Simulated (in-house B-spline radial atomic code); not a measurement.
# La¹⁶⁺: G0W0 and RPA against the share of exact exchange in the start

How do the highest level of La¹⁶⁺ and its G0W0 correction move as exact exchange is mixed into PBE?

The numbers are computed with an in-house B-spline radial atomic code, version 1 (RPA, second order, AC-SOSEX and G0W0 (contour deformation) on a scalar-relativistic mean field, all electrons; no spin-orbit coupling, Breit or QED terms, no two-electron picture change), except any that are marked as measured or tabulated.

## 1. Starting point

```
element                  : lanthanum (Z = 57)
charge                   : +16
electrons                : 41
configuration            : [Kr] 4d5
Hamiltonian              : scalar-relativistic (spin-free one-electron X2C), finite nucleus
shares of exact exchange : 0.00, 0.10, 0.20, 0.30, 0.40, 0.50, 0.60, 0.70, 0.80, 0.90, 1.00
```

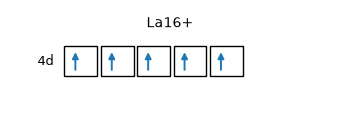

The shells outside the core, filled by Hund's rule for the drawing.

## 2. 0 % exact exchange

Input settings:

```ini
Z = 57
electrons = 41.0
configuration = [Kr] 4d5
hamiltonian = x2c
method = pbeh
lmax = 9
exact_exchange_fraction = 0.0
rms_radius = 4.855
spin_polarised = True
box_radius = 4.78
intervals = 64
```

Started as:

```console
> python run_gw.py task.json out
```

task.json lists these runs, among others, and the program works through them in turn.

The program writes no log. Results of the run, from its result record (rounded, main fields):

```text
{
  "status": "converged",
  "energies [hartree]": {
    "mean_field": -8398.855616,
    "exx_total": -8396.87677,
    "exchange": -191.1792204,
    "rpa": -3.3654506,
    "rpa_summed": -3.3145574,
    "direct_second_order": -3.680373,
    "second_order_exchange": 1.0485248,
    "sosex": 0.99867421
  },
  "rpa_by_multipole [hartree]": [-0.603546, -1.28768, -0.58369, -0.402031, -0.204691, -0.120316, -0.0589269, -0.0325799, -0.0144038, -0.0052719, -0.00124586, -0.000170188],
  "polarisability [bohr^3: independent particles, RPA]": [0.439326, 0.282358],
  "gap [hartree]": 3.72977,
  "levels [hartree]": [
    {"name": "4d up", "occ": 1, "e": -15.362, "sx": -2.736734, "vxc": -2.118514, "sc": -0.000140081, "z": 0.9798788, "qp": -15.9831, "tail": -0.002746137},
    {"name": "4p down", "occ": 1, "e": -18.7894, "sx": -2.557389, "vxc": -1.976756, "sc": -0.03741293, "z": 0.9761849, "qp": -19.40987, "tail": -0.002421932},
    {"name": "4d down", "occ": 0, "e": -15.05963, "sx": -1.105812, "vxc": -1.809954, "sc": -0.1594789, "z": 0.9797892, "qp": -14.51772, "tail": -0.002754252}
  ]
}
```

Wall time 7.2 s (1 thread, shared host).

In the record, exx_total is the Hartree-Fock functional on the start's orbitals, rpa_summed the RPA energy up to lmax and rpa the same with the tail beyond it, gap the smallest same-spin excitation energy of the start. For a level, e is the start's value, sx and sc the exchange and correlation self-energies, vxc the start's own term, z the quasi-particle weight, and qp = e + sx − vxc + sc + tail. Deeper levels of weight under 0.85 meet poles of the self-energy and are not shown.

Highest level 4d↑: -418.02 eV in the start, -434.92 eV after G0W0, weight 0.98.

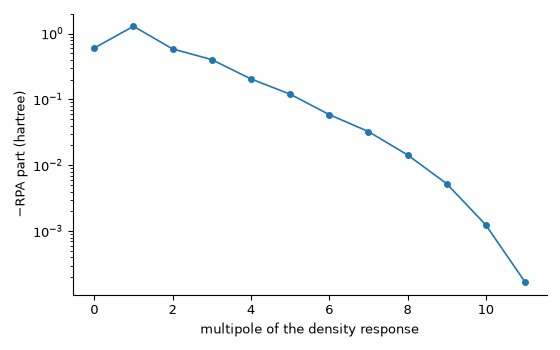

Parts of the RPA correlation energy by multipole, for this run.

## 3. 10 % exact exchange

The settings differ from step 2 so:

```diff
@@ -6,3 +6,3 @@
 lmax = 9
-exact_exchange_fraction = 0.0
+exact_exchange_fraction = 0.1
 rms_radius = 4.855
```

From the record:

```text
{
  "status": "converged",
  "energies [hartree]": {
    "mean_field": -8398.889274,
    "exx_total": -8396.881763,
    "exchange": -191.1877855,
    "rpa": -3.3434487,
    "rpa_summed": -3.2926228,
    "direct_second_order": -3.6497829,
    "second_order_exchange": 1.0406164,
    "sosex": 0.99215735
  },
  "rpa_by_multipole [hartree]": [-0.599841, -1.27723, -0.580064, -0.399508, -0.203767, -0.119849, -0.0587792, -0.0325197, -0.0143818, -0.00526494, -0.00124438, -0.000170025],
  "polarisability [bohr^3: independent particles, RPA]": [0.42686, 0.277343],
  "gap [hartree]": 3.858679,
  "levels [hartree]": [
    {"name": "4d up", "occ": 1, "e": -15.4302, "sx": -2.735359, "vxc": -2.185149, "sc": -0.001684789, "z": 0.9806723, "qp": -15.98483, "tail": -0.002743284},
    {"name": "4p down", "occ": 1, "e": -18.85629, "sx": -2.554889, "vxc": -2.041209, "sc": -0.03870453, "z": 0.9771628, "qp": -19.4111, "tail": -0.002420391},
    {"name": "4d down", "occ": 0, "e": -14.99762, "sx": -1.101492, "vxc": -1.741807, "sc": -0.1567117, "z": 0.9805817, "qp": -14.51676, "tail": -0.002747397}
  ]
}
```

Run time: 6.8 s. Hardware: 1 thread, shared host.

Highest level 4d↑: -419.88 eV in the start, -434.97 eV after G0W0, weight 0.98.

## 4. 20 % exact exchange

The settings differ from step 3 so:

```diff
@@ -6,3 +6,3 @@
 lmax = 9
-exact_exchange_fraction = 0.1
+exact_exchange_fraction = 0.2
 rms_radius = 4.855
```

From the record:

```text
{
  "status": "converged",
  "energies [hartree]": {
    "mean_field": -8398.923477,
    "exx_total": -8396.886195,
    "exchange": -191.1963198,
    "rpa": -3.3220074,
    "rpa_summed": -3.2712486,
    "direct_second_order": -3.6202578,
    "second_order_exchange": 1.0329772,
    "sosex": 0.98582653
  },
  "rpa_by_multipole [hartree]": [-0.59619, -1.26712, -0.576516, -0.397049, -0.202857, -0.11939, -0.0586327, -0.0324599, -0.0143598, -0.00525801, -0.0012429, -0.000169863],
  "polarisability [bohr^3: independent particles, RPA]": [0.415138, 0.272517],
  "gap [hartree]": 3.987394,
  "levels [hartree]": [
    {"name": "4d up", "occ": 1, "e": -15.4984, "sx": -2.733993, "vxc": -2.251794, "sc": -0.003133027, "z": 0.981414, "qp": -15.98647, "tail": -0.002740254},
    {"name": "4p down", "occ": 1, "e": -18.92316, "sx": -2.552407, "vxc": -2.105636, "sc": -0.03989287, "z": 0.9780735, "qp": -19.41225, "tail": -0.002418632},
    {"name": "4d down", "occ": 0, "e": -14.93577, "sx": -1.097192, "vxc": -1.674026, "sc": -0.1540499, "z": 0.9813253, "qp": -14.51573, "tail": -0.002740443}
  ]
}
```

Wall time 6.5 s (1 thread, shared host).

G0W0 moves 4d↑ down by 13.3 eV, to -435.01 eV.

## 5. 30 % exact exchange

The settings differ from step 4 so:

```diff
@@ -6,3 +6,3 @@
 lmax = 9
-exact_exchange_fraction = 0.2
+exact_exchange_fraction = 0.3
 rms_radius = 4.855
```

From the record:

```text
{
  "status": "converged",
  "energies [hartree]": {
    "mean_field": -8398.958223,
    "exx_total": -8396.890068,
    "exchange": -191.2048242,
    "rpa": -3.3010949,
    "rpa_summed": -3.2504028,
    "direct_second_order": -3.5917188,
    "second_order_exchange": 1.0255877,
    "sosex": 0.97966998
  },
  "rpa_by_multipole [hartree]": [-0.592592, -1.25733, -0.573043, -0.394649, -0.201961, -0.118938, -0.0584873, -0.0324004, -0.014338, -0.00525111, -0.00124144, -0.000169702],
  "polarisability [bohr^3: independent particles, RPA]": [0.404094, 0.267869],
  "gap [hartree]": 4.115915,
  "levels [hartree]": [
    {"name": "4d up", "occ": 1, "e": -15.56661, "sx": -2.732636, "vxc": -2.318449, "sc": -0.004492531, "z": 0.9821086, "qp": -15.98802, "tail": -0.00273707},
    {"name": "4p down", "occ": 1, "e": -18.99001, "sx": -2.549943, "vxc": -2.170037, "sc": -0.04098738, "z": 0.9789236, "qp": -19.41332, "tail": -0.002416686},
    {"name": "4s down", "occ": 1, "e": -21.65348, "sx": -3.041722, "vxc": -2.390414, "sc": 0.335431, "z": 0.8640265, "qp": -21.97137, "tail": -0.002013994},
    {"name": "4d down", "occ": 0, "e": -14.87409, "sx": -1.092914, "vxc": -1.606609, "sc": -0.1514868, "z": 0.9820241, "qp": -14.51462, "tail": -0.002733394}
  ]
}
```

It took 6.5 s on 1 thread, shared host.

Highest level 4d↑: -423.59 eV in the start, -435.06 eV after G0W0, weight 0.98.

## 6. 40 % exact exchange

The settings differ from step 5 so:

```diff
@@ -6,3 +6,3 @@
 lmax = 9
-exact_exchange_fraction = 0.3
+exact_exchange_fraction = 0.4
 rms_radius = 4.855
```

From the record:

```text
{
  "status": "converged",
  "energies [hartree]": {
    "mean_field": -8398.993512,
    "exx_total": -8396.893386,
    "exchange": -191.2132985,
    "rpa": -3.280682,
    "rpa_summed": -3.2300564,
    "direct_second_order": -3.5640959,
    "second_order_exchange": 1.0184305,
    "sosex": 0.97367713
  },
  "rpa_by_multipole [hartree]": [-0.589045, -1.24784, -0.569641, -0.392307, -0.201078, -0.118493, -0.058343, -0.0323412, -0.0143162, -0.00524423, -0.00123997, -0.00016954],
  "polarisability [bohr^3: independent particles, RPA]": [0.393668, 0.263389],
  "gap [hartree]": 4.244245,
  "levels [hartree]": [
    {"name": "4d up", "occ": 1, "e": -15.63482, "sx": -2.731288, "vxc": -2.385113, "sc": -0.005770244, "z": 0.9827605, "qp": -15.98949, "tail": -0.002733754},
    {"name": "4p down", "occ": 1, "e": -19.05683, "sx": -2.547498, "vxc": -2.234413, "sc": -0.04199645, "z": 0.9797188, "qp": -19.41432, "tail": -0.002414577},
    {"name": "4s down", "occ": 1, "e": -21.75946, "sx": -3.03951, "vxc": -2.494125, "sc": 0.3126809, "z": 0.8791496, "qp": -21.99421, "tail": -0.002045781},
    {"name": "4d down", "occ": 0, "e": -14.81258, "sx": -1.088657, "vxc": -1.539552, "sc": -0.149016, "z": 0.9826819, "qp": -14.51343, "tail": -0.002726255}
  ]
}
```

It took 6.4 s on 1 thread, shared host.

Highest level 4d↑: -425.45 eV in the start, -435.10 eV after G0W0, weight 0.98.

## 7. 50 % exact exchange

The settings differ from step 6 so:

```diff
@@ -6,3 +6,3 @@
 lmax = 9
-exact_exchange_fraction = 0.4
+exact_exchange_fraction = 0.5
 rms_radius = 4.855
```

From the record:

```text
{
  "status": "converged",
  "energies [hartree]": {
    "mean_field": -8399.02934,
    "exx_total": -8396.896156,
    "exchange": -191.2217424,
    "rpa": -3.2607422,
    "rpa_summed": -3.2101829,
    "direct_second_order": -3.5373264,
    "second_order_exchange": 1.0114899,
    "sosex": 0.96783836
  },
  "rpa_by_multipole [hartree]": [-0.585549, -1.23862, -0.566308, -0.390018, -0.200209, -0.118055, -0.0581999, -0.0322824, -0.0142946, -0.00523737, -0.00123851, -0.00016938],
  "polarisability [bohr^3: independent particles, RPA]": [0.383808, 0.259067],
  "gap [hartree]": 4.372383,
  "levels [hartree]": [
    {"name": "4d up", "occ": 1, "e": -15.70303, "sx": -2.729948, "vxc": -2.451788, "sc": -0.006972409, "z": 0.9833732, "qp": -15.99089, "tail": -0.002730321},
    {"name": "4p down", "occ": 1, "e": -19.12362, "sx": -2.54507, "vxc": -2.298764, "sc": -0.0429275, "z": 0.9804642, "qp": -19.41527, "tail": -0.002412327},
    {"name": "4s down", "occ": 1, "e": -21.86542, "sx": -3.037306, "vxc": -2.597799, "sc": 0.2925758, "z": 0.891862, "qp": -22.01442, "tail": -0.002068823},
    {"name": "4d down", "occ": 0, "e": -14.75124, "sx": -1.084421, "vxc": -1.472851, "sc": -0.1466321, "z": 0.983302, "qp": -14.51216, "tail": -0.002719031}
  ]
}
```

Wall time 6.5 s (1 thread, shared host).

G0W0 moves 4d↑ down by 7.83 eV, to -435.13 eV.

(Continued in part 2 of 2.)
